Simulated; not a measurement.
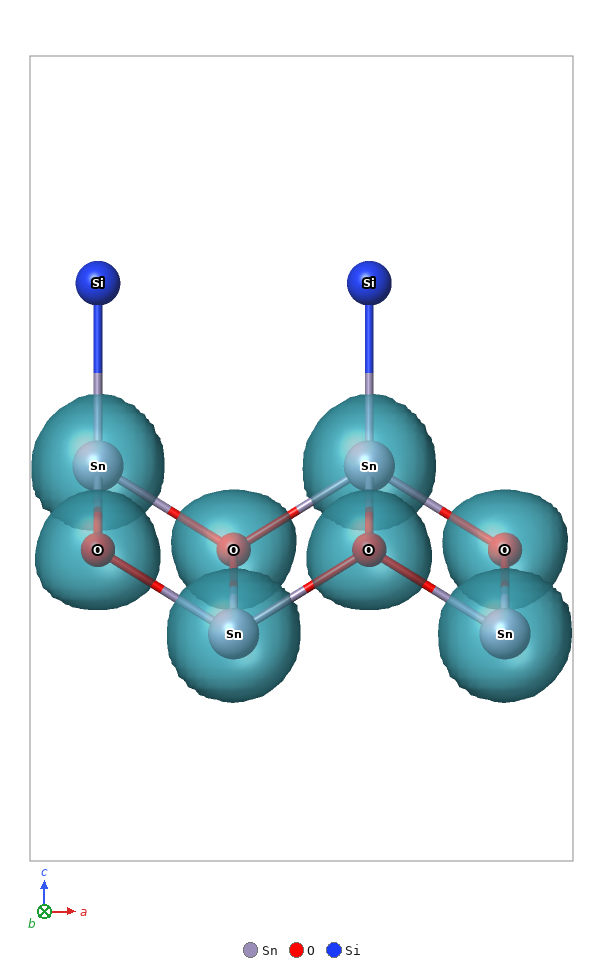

Figure. SiSn$_{2}$O$_{2}$ (slab). Isosurface of the valence charge density (pseudo) at 0.6 e/Å³ (cyan), seen along the b axis. Sticks mark near contacts.

PAW files of the earlier set (soft_1); the program warned that a starting moment wasn't kept; spin-polarised, but the moments vanished.

These are results of an electronic-structure code, DFT PBE+D3(BJ), scalar-relativistic, plane waves, PAW, not measurements.

The density is the valence pseudo-density of a PAW calculation; it isn't the true density close to the nuclei.

The calculation's input:

```
crystal:
  lattice:
    - [3.8201629938, 0.0, 0.0]
    - [0.0, 3.8201629938, 0.0]
    - [0.0, 0.0, 17.8630415395]
  atoms:
    - { symbol: Sn, position: [0.75, 0.25, 0.2239260314] }
    - { symbol: O, position: [0.25, 0.25, 0.2900693456] }
    - { symbol: O, position: [0.75, 0.75, 0.2900693456] }
    - { symbol: Sn, position: [0.25, 0.75, 0.3562126598] }
    - { symbol: Si, position: [0.25, 0.75, 0.4961664294], spin: 2.0 }
basis:
  ecutwfc: 420
kpoints:
  mp_grid: { grid: [7, 7, 1] }
hamiltonian:
  xc: pbe
  pseudopotentials: { kind: paw, paw: { folder: soft_1 } }
  dispersion: d3bj
scf:
  occupations: { method: gaussian, width: 0.05 }
output:
  forces: true
  eigenvalues: true
  populations: true
  write_density: true
  write_potential: true
  elf: true
  volumetric_format: npy
magnetization:
  spin_polarized: true
relax:
  adjacent_minimum: "off"
  f_tol: 0.025
  max_steps: 16
  constraints: [{ sites: [0, 1, 2, 3] }, { sites: [4], fix: xy }]
efield:
  axis: 3
  dipole_correction: true
  ramp_width: 0.04
```

Launched as:

```sh
dft run input.yaml --threads 1 --pin off --max-ram 3072MiB --backend cpu --events-out ev --progress --plain --runs-dir out
```

The fields are those of the relaxed geometry.

**Which contacts does the surface bridge?**

At this value the density breaks into separate islands; it holds about 70 % of the electrons treated as valence (semicore included). It bridges none of the near contacts. It is pinched off along the shortest Sn–O (2.25 Å) and Si–Sn (2.57 Å) contacts. On the grid the lowest density along these lines, outside the cores, is 0.44 e/Å³ (Sn–O, 2.25 Å) and 0.4 e/Å³ (Si–Sn, 2.57 Å).

Cost: the PBE+D3(BJ) relaxation behind this (5 atoms in its input) took 2.6 min (wall time) on one thread of Arm Neoverse V1, with a peak memory of 0.48 GiB. The host was shared, so the time is rough. The program was a development build.
